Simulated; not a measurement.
Field-gradient calculation, with input and output: Co$_{2}$Si (part 1 of 2)

The run: field-gradient calculation of Co$_{2}$Si (12 atoms in the cell). Method and program: DFT, LDA, plane-wave PAW, default files, scalar-relativistic, spin-polarised.

It belongs to a series of runs on one base structure; here: functional LDA at the relaxed positions. Figures and captions count atoms from 1; the log counts them from 0 in places.

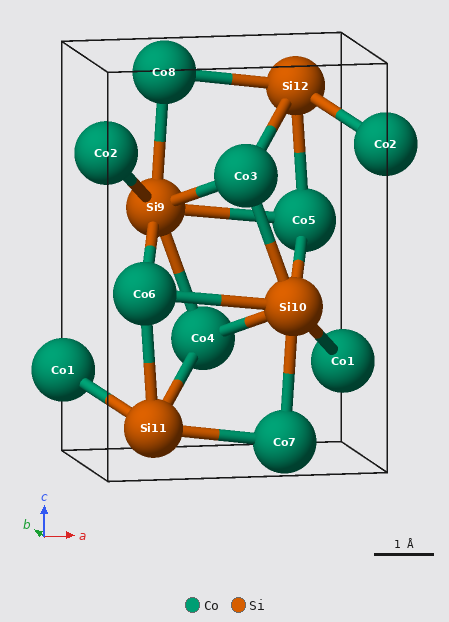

The structure (ball-and-stick view of the cell of the calculation, seen slightly off an axis; atoms are numbered from 1 in the order of the input).

## Input
```yaml
crystal:
  lattice:
    - [4.918, 0.0, 0.0]
    - [0.0, 3.738, 0.0]
    - [0.0, 0.0, 7.109]
  atoms:
    - { symbol: Co, position: [0.9646974792, 0.75, 0.2168555438], spin: 3.0 }
    - { symbol: Co, position: [0.0353025208, 0.25, 0.7831444562], spin: 3.0 }
    - { symbol: Co, position: [0.5353025208, 0.25, 0.7168555438], spin: 3.0 }
    - { symbol: Co, position: [0.4646974792, 0.75, 0.2831444562], spin: 3.0 }
    - { symbol: Co, position: [0.8262818416, 0.75, 0.5637949861], spin: 3.0 }
    - { symbol: Co, position: [0.1737181584, 0.25, 0.4362050139], spin: 3.0 }
    - { symbol: Co, position: [0.6737181584, 0.25, 0.0637949861], spin: 3.0 }
    - { symbol: Co, position: [0.3262818416, 0.75, 0.9362050139], spin: 3.0 }
    - { symbol: Si, position: [0.2953262764, 0.75, 0.6067466926] }
    - { symbol: Si, position: [0.7046737236, 0.25, 0.3932533074] }
    - { symbol: Si, position: [0.2046737236, 0.25, 0.1067466926] }
    - { symbol: Si, position: [0.7953262764, 0.75, 0.8932533074] }
magnetization:
  spin_polarized: true
kpoints:
  mp_grid: { grid: [9, 12, 6] }
scf:
  occupations: { method: fermi_dirac, width: 0.05 }
hamiltonian:
  xc: lda
  pseudopotentials: { kind: paw }
output:
  forces: true
  stress: true
  populations: true
  efg: { quadrupole_moments_barn: { Co: 0.42 }, contact_densities: true }
  write_density: true
  write_potential: true
  elf: true
  volumetric_format: npy
```

Hardware: 4 threads of Intel Xeon (Sapphire Rapids), 64 GiB of memory available, shared host.

Launch command:
```bash
dft run input.yaml --threads 4 --pin off --max-ram 8192MiB --backend cpu --events-out ev --progress --plain --runs-dir out
```

## Log
```
Engine: dft, x86_64-unknown-linux-gnu
Pseudopotentials: kind: paw
Pseudopotential: Co, paw, valence charge 17, recommended cutoff 420 eV (normal), Co.paw
Pseudopotential: Si, paw, valence charge 4, recommended cutoff 420 eV (normal), Si.paw
Functional definition: SPW92
  exchange = slater_x
  correlation = pw_c
Crystal: 12 atoms, lattice volume = 130.688 Å³
Basis set: ecut = 420 eV, 2559 PW (Γ)
Bands: 106, of which v1, the nominal top of the filled ones, is band 76 counted from 1 (75 counted from 0)
Symmetry: 8 space group operations
Space group: Pnma (ITA 62), of the structure as read, at distance tolerance 5.1e-5 Å
Magnetic group: BNS 62.441 (UNI 539), of the structure as read, at distance tolerance 5.1e-5 Å
k-points: 140 of 648
Non-local potential: Co, projectors of the file, l = 0: 3, l = 1: 2, l = 2: 3, l = 3: 1
Non-local potential: Si, projectors of the file, l = 0: 2, l = 1: 2, l = 2: 2
PAW form: soft (Blöchl's): semilocal exchange-correlation on the pseudo side does not see the compensation charge
PAW frozen core: Co, regenerated for the run's functional, and the local potential with it (the file was generated under x = pbe(κ = 0.804, μ = 0.2195149727645171), c = pbe(β = 0.06672455060314922))
PAW frozen core: Si, regenerated for the run's functional, and the local potential with it (the file was generated under x = pbe(κ = 0.804, μ = 0.2195149727645171), c = pbe(β = 0.06672455060314922))
PAW one-centre angular grid: Co, 590 points (default); XC on 64 Gauss nodes
PAW one-centre angular grid: Si, 110 points (default); XC on 64 Gauss nodes
Initial density: superposition of atomic densities (chi_scale 0.1, normalization cell)
Starting moments: Σ|m| = 24 μB on 8 of 12 sites
Initial wavefunctions: pseudopotential atomic-orbital guess
Functional: x = slater, c = lda
SCF iter   1: F=—  HF=-42942.343532 eV  |F-HF|=—  |Δ(HF+E_count)|=         —  Δρ=2.89e-1 (↑2.89e-1 ↓1.67e-1)  dr2=1.33e1  dr2_m=6.12e1  M=6.479 μB ∫|m|=7.619 μB  β_m=0.30  ethr=3.10e-3  ⟨swp⟩=5.8  Hψ=110075  notcnv=0  defer=343
Mixer restart at iter 1: flushing history
preconditioner: auto → Kerker (q_TF=auto, 2.798 Å⁻¹)  [metal: Δε(μ)=0.002 eV  Ē_g=8.732 eV  σ=0.050 eV  W_gap=0.01  n_scr=52 (ndim 8)  ℏωp=30.5 eV  f_vac=0.000  D(μ)=9.66/eV (n_scr^D=104)]
spin=Collinear: Kerker preconditioning applied to the charge; magnetization (m = ρ↑ − ρ↓) channel mixes plain (no charge-response kernel on spin).
SCF iter   2: F=—  HF=-42934.950313 eV  |F-HF|=—  |Δ(HF+E_count)|=    7.39e0  Δρ=1.60e-1 (↑1.60e-1 ↓1.58e-1)  dr2=6.75e-1  dr2_m=3.02e1  M=6.442 μB ∫|m|=7.542 μB  β_m=0.56  ethr=3.10e-3  ⟨swp⟩=2.0  Hψ=47624  notcnv=0  defer=4398
SCF iter   3: F=—  HF=-42945.263095 eV  |F-HF|=—  |Δ(HF+E_count)|=    1.03e1  Δρ=1.12e-1 (↑1.12e-1 ↓4.73e-2)  dr2=2.80e0  dr2_m=7.18e0  M=3.762 μB ∫|m|=4.677 μB  β_m=0.59  ethr=4.44e-4  ⟨swp⟩=3.0  Hψ=65228  notcnv=0  defer=4398
SCF iter   4: F=—  HF=-42943.416527 eV  |F-HF|=—  |Δ(HF+E_count)|=    1.85e0  Δρ=3.08e-2 (↑8.71e-3 ↓3.08e-2)  dr2=1.62e0  dr2_m=2.53e-1  M=2.470 μB ∫|m|=3.170 μB  β_m=0.76  ethr=4.44e-4  ⟨swp⟩=2.9  Hψ=61353  notcnv=0  defer=4423
SCF iter   5: F=—  HF=-42942.757976 eV  |F-HF|=—  |Δ(HF+E_count)|=   6.59e-1  Δρ=2.65e-2 (↑1.36e-2 ↓2.65e-2)  dr2=1.16e0  dr2_m=6.30e-2  M=1.431 μB ∫|m|=1.769 μB  β_m=0.79  ethr=4.44e-4  ⟨swp⟩=3.0  Hψ=56278  notcnv=0  defer=4420
SCF iter   6: F=—  HF=-42943.071560 eV  |F-HF|=—  |Δ(HF+E_count)|=   3.14e-1  Δρ=1.66e-2 (↑1.63e-2 ↓1.66e-2)  dr2=8.55e-1  dr2_m=3.29e-3  M=1.563 μB ∫|m|=1.906 μB  β_m=0.84  ethr=4.44e-4  ⟨swp⟩=2.1  Hψ=43505  notcnv=0  defer=4427
SCF iter   7: F=—  HF=-42943.071032 eV  |F-HF|=—  |Δ(HF+E_count)|=   5.28e-4  Δρ=8.03e-3 (↑8.03e-3 ↓1.94e-3)  dr2=7.56e-2  dr2_m=1.27e-2  M=1.839 μB ∫|m|=2.236 μB  β_m=0.92  ethr=4.44e-4  ⟨swp⟩=2.0  Hψ=40144  notcnv=0  defer=4427
SCF iter   8: F=—  HF=-42943.068561 eV  |F-HF|=—  |Δ(HF+E_count)|=   2.47e-3  Δρ=2.51e-3 (↑2.51e-3 ↓4.16e-4)  dr2=7.15e-3  dr2_m=1.75e-3  M=1.794 μB ∫|m|=2.169 μB  β_m=0.96  ethr=4.98e-5  ⟨swp⟩=2.2  Hψ=43085  notcnv=0  defer=4421
SCF iter   9: F=—  HF=-42943.068365 eV  |F-HF|=—  |Δ(HF+E_count)|=   1.95e-4  Δρ=4.45e-4 (↑4.45e-4 ↓4.01e-4)  dr2=8.00e-4  dr2_m=6.46e-6  M=1.782 μB ∫|m|=2.146 μB  β_m=0.98  ethr=4.70e-6  ⟨swp⟩=1.6  Hψ=34727  notcnv=0  defer=4421
SCF iter  10: F=—  HF=-42943.068302 eV  |F-HF|=—  |Δ(HF+E_count)|=   6.36e-5  Δρ=6.05e-5 (↑4.91e-5 ↓6.05e-5)  dr2=1.13e-6  dr2_m=3.33e-6  M=1.786 μB ∫|m|=2.150 μB  β_m=0.96  ethr=5.26e-7  ⟨swp⟩=2.1  Hψ=38909  notcnv=0  defer=4421
SCF iter  11: F=—  HF=-42943.068303 eV  |F-HF|=—  |Δ(HF+E_count)|=   1.53e-6  Δρ=5.12e-5 (↑5.12e-5 ↓5.02e-5)  dr2=9.41e-6  dr2_m=1.04e-7  M=1.785 μB ∫|m|=2.148 μB  β_m=0.96  ethr=7.41e-10  ⟨swp⟩=2.3  Hψ=51949  notcnv=0  defer=4421
SCF iter  12: F=—  HF=-42943.068304 eV  |F-HF|=—  |Δ(HF+E_count)|=   3.67e-7  Δρ=2.23e-5 (↑2.23e-5 ↓1.63e-5)  dr2=1.64e-6  dr2_m=3.98e-8  M=1.785 μB ∫|m|=2.148 μB  β_m=0.93  ethr=7.41e-10  ⟨swp⟩=2.0  Hψ=50589  notcnv=0  defer=4421
SCF iter  13: F=—  HF=-42943.068304 eV  |F-HF|=—  |Δ(HF+E_count)|=   1.31e-7  Δρ=1.47e-5 (↑1.47e-5 ↓1.05e-5)  dr2=2.96e-7  dr2_m=8.77e-8  M=1.784 μB ∫|m|=2.148 μB  β_m=0.91  ethr=7.41e-10  ⟨swp⟩=2.1  Hψ=36725  notcnv=0  defer=4421
SCF iter  14: F=—  HF=-42943.068304 eV  |F-HF|=—  |Δ(HF+E_count)|=   9.55e-9  Δρ=8.09e-6 (↑2.77e-6 ↓8.09e-6)  dr2=4.09e-8  dr2_m=3.02e-8  M=1.784 μB ∫|m|=2.147 μB  β_m=0.96  ethr=1.94e-10  ⟨swp⟩=2.0  Hψ=37360  notcnv=0  defer=4421
SCF iter  15: F=—  HF=-42943.068304 eV  |F-HF|=—  |Δ(HF+E_count)|=   1.34e-9  Δρ=1.51e-6 (↑6.95e-7 ↓1.51e-6)  dr2=3.66e-9  dr2_m=3.41e-10  M=1.784 μB ∫|m|=2.147 μB  β_m=0.87  ethr=2.69e-11  ⟨swp⟩=2.1  Hψ=38235  notcnv=0  defer=4421
SCF iter  16: F=-42943.068304 eV  HF=-42943.068304 eV  |F-HF|=1.75e-10  |Δ(HF+E_count)|=  4.15e-10  Δρ=3.84e-7 (↑2.00e-7 ↓3.84e-7)  dr2=2.32e-10  dr2_m=3.49e-11  M=1.784 μB ∫|m|=2.147 μB  ethr=2.40e-12  ⟨swp⟩=11.1  Hψ=186194  notcnv=0
SCF 1 converged in 16 iterations: F = -42943.068304 eV  dr2 = 2.32e-10
  greatest PAW one-centre occupation: 1.001 electrons in one spin orbital (limit 2), on the Co atom at site 3 (counted from 0), in its partial waves of l = 1
Symmetry: 2 space group operations
k-points: 196 of 648 (time reversal used)
SCF iter   1: F=—  HF=-42942.999114 eV  |F-HF|=—  |Δ(HF+E_count)|=         —  Δρ=2.84e-1 (↑2.84e-1 ↓2.04e-1)  dr2=1.35e1  dr2_m=6.77e1  M=5.522 μB ∫|m|=6.938 μB  β_m=0.30  ethr=3.10e-3  ⟨swp⟩=6.0  Hψ=155994  notcnv=0  defer=325
Mixer restart at iter 1: flushing history
preconditioner: auto → Kerker (q_TF=auto, 2.798 Å⁻¹)  [metal: Δε(μ)=0.001 eV  Ē_g=8.728 eV  σ=0.050 eV  W_gap=0.00  n_scr=52 (ndim 8)  ℏωp=30.5 eV  f_vac=0.000  D(μ)=11.71/eV (n_scr^D=142)]
spin=Collinear: Kerker preconditioning applied to the charge; magnetization (m = ρ↑ − ρ↓) channel mixes plain (no charge-response kernel on spin).
SCF iter   2: F=—  HF=-42935.291690 eV  |F-HF|=—  |Δ(HF+E_count)|=    7.71e0  Δρ=1.72e-1 (↑1.72e-1 ↓1.70e-1)  dr2=6.80e-1  dr2_m=3.48e1  M=5.693 μB ∫|m|=6.747 μB  β_m=0.59  ethr=3.10e-3  ⟨swp⟩=2.0  Hψ=65605  notcnv=0  defer=6930
SCF iter   3: F=—  HF=-42946.319274 eV  |F-HF|=—  |Δ(HF+E_count)|=    1.10e1  Δρ=1.18e-1 (↑1.18e-1 ↓5.76e-2)  dr2=4.37e0  dr2_m=7.76e0  M=3.074 μB ∫|m|=3.841 μB  β_m=0.59  ethr=4.47e-4  ⟨swp⟩=3.1  Hψ=94313  notcnv=0  defer=6934
SCF iter   4: F=—  HF=-42943.409315 eV  |F-HF|=—  |Δ(HF+E_count)|=    2.91e0  Δρ=3.01e-2 (↑8.97e-3 ↓3.01e-2)  dr2=1.49e0  dr2_m=2.73e-1  M=2.419 μB ∫|m|=3.066 μB  β_m=0.79  ethr=4.47e-4  ⟨swp⟩=3.0  Hψ=85796  notcnv=0  defer=7171
SCF iter   5: F=—  HF=-42942.987198 eV  |F-HF|=—  |Δ(HF+E_count)|=   4.22e-1  Δρ=2.20e-2 (↑2.11e-2 ↓2.20e-2)  dr2=1.27e0  dr2_m=3.73e-2  M=1.642 μB ∫|m|=2.022 μB  β_m=0.81  ethr=4.47e-4  ⟨swp⟩=3.0  Hψ=74628  notcnv=0  defer=7171
SCF iter   6: F=—  HF=-42943.138542 eV  |F-HF|=—  |Δ(HF+E_count)|=   1.51e-1  Δρ=2.02e-2 (↑2.02e-2 ↓1.39e-2)  dr2=8.72e-1  dr2_m=1.55e-2  M=1.670 μB ∫|m|=2.041 μB  β_m=0.73  ethr=4.47e-4  ⟨swp⟩=2.1  Hψ=62352  notcnv=0  defer=7198
SCF iter   7: F=—  HF=-42943.073169 eV  |F-HF|=—  |Δ(HF+E_count)|=   6.54e-2  Δρ=8.16e-3 (↑8.16e-3 ↓1.48e-3)  dr2=5.39e-2  dr2_m=1.93e-2  M=1.873 μB ∫|m|=2.278 μB  β_m=0.86  ethr=4.47e-4  ⟨swp⟩=2.0  Hψ=56266  notcnv=0  defer=7198
SCF iter   8: F=—  HF=-42943.068639 eV  |F-HF|=—  |Δ(HF+E_count)|=   4.53e-3  Δρ=1.82e-3 (↑1.82e-3 ↓9.12e-4)  dr2=1.91e-3  dr2_m=1.98e-3  M=1.821 μB ∫|m|=2.200 μB  β_m=0.93  ethr=3.54e-5  ⟨swp⟩=2.6  Hψ=75574  notcnv=0  defer=7180
SCF iter   9: F=—  HF=-42943.068340 eV  |F-HF|=—  |Δ(HF+E_count)|=   2.99e-4  Δρ=5.99e-4 (↑5.99e-4 ↓5.14e-4)  dr2=8.87e-4  dr2_m=3.42e-5  M=1.795 μB ∫|m|=2.162 μB  β_m=0.84  ethr=1.25e-6  ⟨swp⟩=2.1  Hψ=63212  notcnv=0  defer=7180
SCF iter  10: F=—  HF=-42943.068337 eV  |F-HF|=—  |Δ(HF+E_count)|=   2.41e-6  Δρ=4.79e-4 (↑4.61e-4 ↓4.79e-4)  dr2=6.82e-4  dr2_m=7.33e-6  M=1.790 μB ∫|m|=2.154 μB  β_m=0.66  ethr=5.84e-7  ⟨swp⟩=2.0  Hψ=70985  notcnv=0  defer=7180
SCF iter  11: F=—  HF=-42943.068309 eV  |F-HF|=—  |Δ(HF+E_count)|=   2.79e-5  Δρ=2.32e-4 (↑1.93e-4 ↓2.32e-4)  dr2=1.40e-4  dr2_m=2.56e-6  M=1.788 μB ∫|m|=2.153 μB  β_m=0.83  ethr=4.49e-7  ⟨swp⟩=1.2  Hψ=41992  notcnv=0  defer=7180
SCF iter  12: F=—  HF=-42943.068303 eV  |F-HF|=—  |Δ(HF+E_count)|=   5.98e-6  Δρ=5.70e-5 (↑4.33e-5 ↓5.70e-5)  dr2=8.55e-6  dr2_m=2.26e-7  M=1.786 μB ∫|m|=2.150 μB  β_m=0.92  ethr=9.21e-8  ⟨swp⟩=2.0  Hψ=51271  notcnv=0  defer=7180
SCF iter  13: F=—  HF=-42943.068304 eV  |F-HF|=—  |Δ(HF+E_count)|=   4.74e-7  Δρ=3.31e-5 (↑3.31e-5 ↓2.73e-5)  dr2=2.27e-6  dr2_m=2.12e-7  M=1.785 μB ∫|m|=2.148 μB  β_m=0.75  ethr=5.62e-9  ⟨swp⟩=2.0  Hψ=70251  notcnv=0  defer=7180
SCF iter  14: F=—  HF=-42943.068304 eV  |F-HF|=—  |Δ(HF+E_count)|=   2.35e-7  Δρ=1.78e-5 (↑1.78e-5 ↓1.36e-5)  dr2=5.55e-7  dr2_m=1.09e-7  M=1.784 μB ∫|m|=2.148 μB  β_m=0.81  ethr=1.50e-9  ⟨swp⟩=2.0  Hψ=55125  notcnv=0  defer=7180
SCF iter  15: F=—  HF=-42943.068304 eV  |F-HF|=—  |Δ(HF+E_count)|=   4.49e-8  Δρ=6.38e-6 (↑6.38e-6 ↓4.23e-6)  dr2=8.57e-8  dr2_m=1.26e-8  M=1.784 μB ∫|m|=2.147 μB  β_m=0.85  ethr=3.65e-10  ⟨swp⟩=2.0  Hψ=50995  notcnv=0  defer=7180
SCF iter  16: F=—  HF=-42943.068304 eV  |F-HF|=—  |Δ(HF+E_count)|=   1.43e-9  Δρ=7.09e-6 (↑7.09e-6 ↓6.17e-6)  dr2=1.45e-7  dr2_m=2.00e-9  M=1.784 μB ∫|m|=2.147 μB  β_m=0.71  ethr=5.64e-11  ⟨swp⟩=2.7  Hψ=78117  notcnv=0  defer=7180
SCF iter  17: F=—  HF=-42943.068304 eV  |F-HF|=—  |Δ(HF+E_count)|=   8.83e-9  Δρ=2.24e-6 (↑2.19e-6 ↓2.24e-6)  dr2=1.44e-8  dr2_m=1.18e-9  M=1.784 μB ∫|m|=2.147 μB  β_m=0.85  ethr=5.64e-11  ⟨swp⟩=2.0  Hψ=51731  notcnv=0  defer=7180
SCF iter  18: F=—  HF=-42943.068304 eV  |F-HF|=—  |Δ(HF+E_count)|=   3.90e-9  Δρ=5.77e-6 (↑4.76e-6 ↓5.77e-6)  dr2=1.20e-7  dr2_m=3.89e-10  M=1.784 μB ∫|m|=2.147 μB  β_m=0.65  ethr=9.50e-12  ⟨swp⟩=2.0  Hψ=56764  notcnv=0  defer=7180
SCF iter  19: F=-42943.068304 eV  HF=-42943.068304 eV  |F-HF|=7.36e-9  |Δ(HF+E_count)|=   4.36e-9  Δρ=1.30e-6 (↑1.30e-6 ↓1.26e-6)  dr2=8.16e-9  dr2_m=1.26e-11  M=1.784 μB ∫|m|=2.147 μB  ethr=9.50e-12  ⟨swp⟩=11.4  Hψ=267893  notcnv=0
SCF 2 converged in 19 iterations: F = -42943.068304 eV  dr2 = 8.16e-9
an SCF from ferrimagnetic starting moments (-3.00, 3.00, 3.00, 3.00, 3.00, 3.00, 3.00, 3.00, 0.00, 0.00, 0.00, 0.00 Bohr magnetons, atom by atom) closed no lower than the state that the run had reached (+0.00 meV in free energy), which stands. The bands of the close that named these starting moments, or of the one ahead of a search that led to it (under cold or Methfessel-Paxton smearing those of the Gaussian ahead of it) read a cost of +24.86 meV for the turn to them, carried on from a small turn (+24.86 by the pairs of d shells alone)
SCF converged after 16 iterations
Magnetization: 1.7839 μB (76.8919 up, 75.1081 down)
Absolute magnetization: 2.1476 μB (∫|ρ↑−ρ↓|, with the PAW one-centre terms)
Spin contamination: 0.0207 ħ² per cell (⟨S²⟩ above its minimum at these occupations)
Per-site moments (μB) at R_I (Å): [(0.3060513713397076, 0.9672891679852899), (0.3060513713397078, 0.9672891679852902), (0.30605137133970767, 0.9672891679852902), (0.306051371339708, 0.9672891679852901), (0.18144965474839125, 0.9515002930360565), (0.18144965474839095, 0.9515002930360565), (0.18144965474839098, 0.9515002930360565), (0.18144965474839114, 0.9515002930360565), (-0.014785224782830104, 0.9515002930360565), (-0.01478522478283044, 0.9515002930360565), (-0.014785224782830517, 0.9515002930360565), (-0.014785224782829877, 0.9515002930360565)]
Free energy (F): -42943.068304 eV
Harris-Foulkes:  -42943.068304 eV  (|F-HF|=1.75e-10)
Internal energy: -42942.969424 eV  (E = F + TS)
E sigma→0 (E₀):  -42943.018864 eV
Entropy (-TS):   -0.098880 eV (-8.240 meV/atom)
Fermi energy:    16.692127 eV
--- Per-component energies (eV) ---
  E_band       = -1989.092248
  E_kinetic    = 3826.510739
  E_local      = -26413.892196  (includes V_loc(G=0)·N_el)
  E_nonlocal   = 3790.579339
  E_hartree    = 11295.974411
  E_xc         = -1491.498252
  E_vxc        = -1840.511325  (∫ρ·V_xc dr)
  E_paw        = -13573.863114  (= ΣΔE_a)
  E_vpaw       = -3943.729508  (= ΣTr[D̂ρ^β])
  E_aug_tail   = 0.000316  (compensation charges beyond the density's cutoff)
  E_ewald      = -20380.463994
  E_core_change = 3.683328  (= ΣΔE_core)
  E_smearing   = -0.098880  (= −TS)
  E_closure    = -0.000000  (closes the sum)
  Σ components = -42943.068304   (vs F -42943.068304, Δ=0.00e0)
--- Forces (eV/Å), atoms counted from 1 ---
  atom   1  Co     0.01186563     0.00000000    -0.04012143
  atom   2  Co    -0.01186563     0.00000000     0.04012143
  atom   3  Co    -0.01186563     0.00000000    -0.04012143
  atom   4  Co     0.01186563     0.00000000     0.04012143
  atom   5  Co     0.02538413     0.00000000     0.03317679
  atom   6  Co    -0.02538413     0.00000000    -0.03317679
  atom   7  Co    -0.02538413     0.00000000     0.03317679
  atom   8  Co     0.02538413     0.00000000    -0.03317679
  atom   9  Si    -0.05179398    -0.00000000     0.00333742
  atom  10  Si     0.05179398     0.00000000    -0.00333742
  atom  11  Si     0.05179398     0.00000000     0.00333742
  atom  12  Si    -0.05179398    -0.00000000    -0.00333742
  max |Σ_I F_I| component: 1.39e-17 eV/Å
--- Stress (GPa, compression-positive) ---
      -18.639077       0.000000       0.000000
        0.000000     -20.240220       0.000000
        0.000000       0.000000     -19.649755
  P = ⅓ Tr σ = -19.5097 GPa (-195.097 kbar)
```

Time and hardware: the run behind this (12 atoms in its input) took 6.1 min (wall time) on 4 threads of Intel Xeon Platinum 8488C (Sapphire Rapids). The machine was shared, so the time is rough. The program was a development build.
